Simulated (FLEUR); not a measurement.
Input file:

```
<?xml version="1.0" encoding="UTF-8" standalone="no"?>
<fleurInput fleurInputVersion="0.39">
   <comment>
      Os                                                                                                  
   </comment>
   <calculationSetup>
      <cutoffs Kmax="4.19" Gmax="13.0" GmaxXC="13.0" numbands="all"/>
      <scfLoop itmax="60" minDistance="0.00001" maxIterBroyd="15" imix="Anderson" alpha="0.05" precondParam="0.0" spinf="2.0" sdNocoIR="T"/>
      <coreElectrons ctail="T" frcor="F" kcrel="0" coretail_lmax="0"/>
      <xcFunctional name="Rpbe" relativisticCorrections="F"/>
      <magnetism jspins="1"/>
      <soc l_soc="T" theta="0.0" phi="0.0" spav="F"/>
      <expertModes spex="0" secvar="F"/>
      <geometryOptimization l_f="F" forcealpha="1.0" forcemix="BFGS" epsdisp="0.00001" epsforce="0.00001"/>
      <ldaU l_linMix="F" mixParam="0.05" spinf="1.0"/>
   </calculationSetup>
   <cell>
      <bzIntegration valenceElectrons="60.0" mode="hist" fermiSmearingEnergy="0.00183747">
         <kPointListSelection listName="default-1"/>
         <!-- k-points included here -->
         <xi:include xmlns:xi="http://www.w3.org/2001/XInclude" href="kpts.xml"> </xi:include>
      </bzIntegration>
      <!-- symmetry operations included here -->
      <xi:include xmlns:xi="http://www.w3.org/2001/XInclude" href="sym.xml"> </xi:include>
      <bulkLattice scale="1.0">
         <bravaisMatrix>
            <row-1>    5.1667001972688604     0.0000000000000000     0.0000000000000000</row-1>
            <row-2>   -2.5833500986344302     4.4744936245974056     0.0000000000000000</row-2>
            <row-3>    0.0000000000000000     0.0000000000000000     8.1630499404346200</row-3>
         </bravaisMatrix>
      </bulkLattice>
   </cell>
   <atomSpecies>
      <species name="Osmium (Os)" element="Os" atomicNumber="76">
         <mtSphere radius="2.34" gridPoints="773" logIncrement="0.017"/>
         <atomicCutoffs lmax="9" lnonsphr="7"/>
         <electronConfig flipSpins="F">
            <coreConfig>(1s1/2) (2s1/2) (2p1/2) (2p3/2) (3s1/2) (3p1/2) (3p3/2) (4s1/2) (3d3/2) (3d5/2) (4p1/2) (4p3/2) (4d3/2) (4d5/2)</coreConfig>
            <valenceConfig>(5s1/2) (5p1/2) (5p3/2) (6s1/2) (4f5/2) (4f7/2) (5d3/2) (5d5/2)</valenceConfig>
            <stateOccupation state="(5d3/2)" spinUp="1.200000" spinDown="1.200000"/>
            <stateOccupation state="(5d5/2)" spinUp="1.800000" spinDown="1.800000"/>
         </electronConfig>
         <energyParameters s="6" p="6" d="5" f="5"/>
         <lo type="SCLO" l="0" n="5" eDeriv="0"/>
         <lo type="SCLO" l="1" n="5" eDeriv="0"/>
         <lo type="SCLO" l="1" n="5" eDeriv="1"/>
         <lo type="SCLO" l="3" n="4" eDeriv="0"/>
         <lo type="SCLO" l="3" n="4" eDeriv="1"/>
         <lo type="SCLO" l="2" n="5" eDeriv="2"/>
      </species>
   </atomSpecies>
   <atomGroups>
      <atomGroup species="Osmium (Os)">
         <relPos label="                   1">-1.000/3.000 1.000/3.000 -1.000/4.000</relPos>
         <relPos label="                   2">1.000/3.000 -1.000/3.000 1.000/4.000</relPos>
         <force calculate="T" relaxXYZ="TTT"/>
      </atomGroup>
   </atomGroups>
   <output dos="F" band="F" slice="F">
      <checks vchk="F" cdinf="F"/>
      <bandDOS minEnergy="-.5*Htr" maxEnergy="0.5*Htr" sigma="0.015" storeEVData="T"/>
      <vacuumDOS vacdos="F" integ="F" star="F" nstars="0" locx1="0.0" locy1="0.0" locx2="0.0" locy2="0.0" nstm="0" tworkf="0.0"/>
      <unfoldingBand unfoldBand="F" supercellX="1" supercellY="1" supercellZ="1"/>
      <plotting iplot="0" polar="F">
         <plot TwoD="T" vec1="  1.0  0.0  0.0" vec2="  0.0  1.0  0.0" vec3="  0.0  0.0  1.0" zero="  0.0  0.0  0.0" file="plot"/>
      </plotting>
      <chargeDensitySlicing numkpt="0" minEigenval="0.0" maxEigenval="0.0" nnne="0" pallst="F"/>
      <specialOutput eonly="F"/>
      <moessbauerParams electricFieldGradient="T" isomerShift="T" coreHyperfine="T" valenceHyperfine="T"/>
      <magneticCircularDichroism mcd="F" energyLo="-10.0" energyUp="0.0"/>
   </output>
  <!-- We include the file relax.xml here to enable relaxations (see documentation) -->
  <xi:include xmlns:xi="http://www.w3.org/2001/XInclude" href="relax.xml"> <xi:fallback/> </xi:include>
</fleurInput>
```

Command:

```sh
inpgen -f crystal.txt -profile fastHighL; fleur_MPI; fleur_MPI (bands)
```

Below, planes, directions and counts refer to the conventional cell (a = 2.73 Å, b = 2.73 Å, c = 4.32 Å, α = 90.00°, β = 90.00°, γ = 120.00°).

Space group P6₃/mmc.

Computed with FLEUR, FLEUR Kohn-Sham DFT of a periodic cell, RPBE, spin-orbit coupling, all-electron.

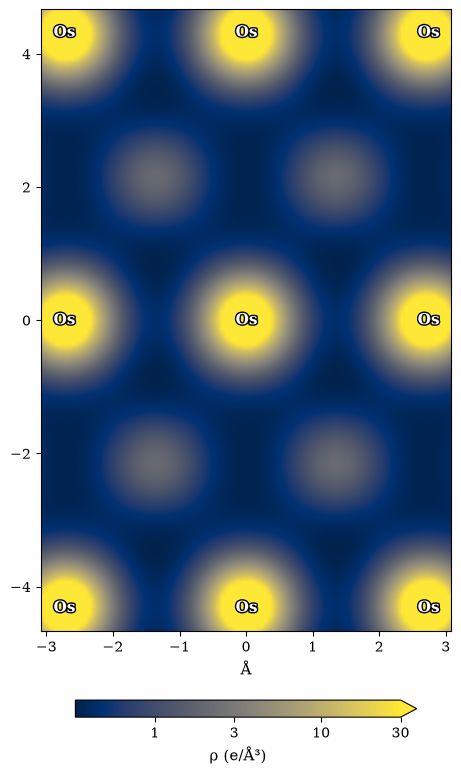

Os. Total electron density on the (010) plane of the conventional cell.

The calculation treats all electrons.

> What do the fields say about this system?

The section cuts through Os sites. Atoms just off the plane (Os, 0.8 Å away) can leave unmarked features too. Os–Os (2.73 Å): ρ is about 0.45 e/Å³ halfway. Between the atoms the lowest density in this plane is 0.33 e/Å³.

The RPBE band structure with spin-orbit coupling behind this (2 atoms in its input) took 9.4 min on one thread of Arm Neoverse V2. The host was shared with other jobs, which can slow a run.
